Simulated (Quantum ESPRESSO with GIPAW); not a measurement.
# ¹⁹F MAS NMR of CaF₂ from first principles

CaF₂ in the orthorhombic space group Pmc2₁. The magnetic shielding tensors come from a GIPAW calculation (PBEsol, Quantum ESPRESSO), after the atoms had been relaxed in the given cell. The axis gives shifts against the most shielded site, F(1), without a reference compound. The spectrum is drawn from the tensors for spinning at 40 kHz in 9.4 T, with lines 2.0 ppm wide; couplings between nuclei are left out.

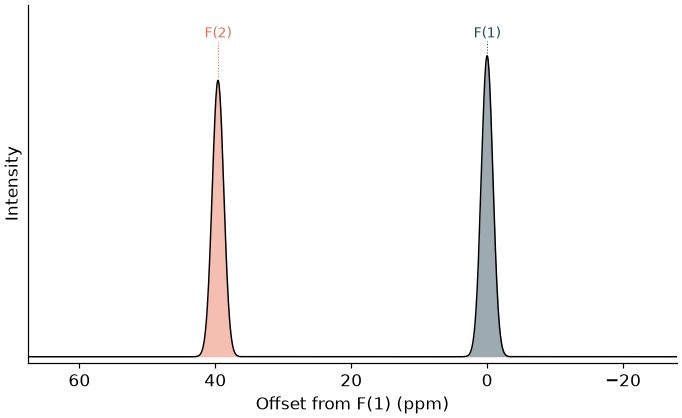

| site | neighbours | atoms in the computed cell | offset (ppm) |
| --- | --- | --- | --- |
| F(2) | three Ca at 2.22 to 2.31 Å | 2 | 39.6 |
| F(1) | four Ca at 2.41 to 2.43 Å | 2 | 0.0 |

The areas stand as 1 : 1, as the numbers of atoms on the sites do. The scale runs to the left, so the line farthest to the right belongs to the most shielded site, F(1). Spinning sidebands, none over 12 % of the strongest line, lie outside the window. CaF₂ normally takes another structure (Fm3̄m).

Measured cost of this study's runs, whether or not they are used above (PBEsol, CaF2, 6 atoms, k-mesh 5×4×3, cutoff 55 Ry), all on 4 MPI ranks of Arm Neoverse V1, shared host:

| program | run | wall time |
| --- | --- | --- |
| Quantum ESPRESSO's pw.x | SCF | 22 s |
| Quantum ESPRESSO's gipaw.x | NMR shieldings | 2.4 min |

Each time is that of one step. Some steps read the files of earlier runs, which need not all be listed here.

[This study's Quantum ESPRESSO runs used a patched development version (8.0dev).]
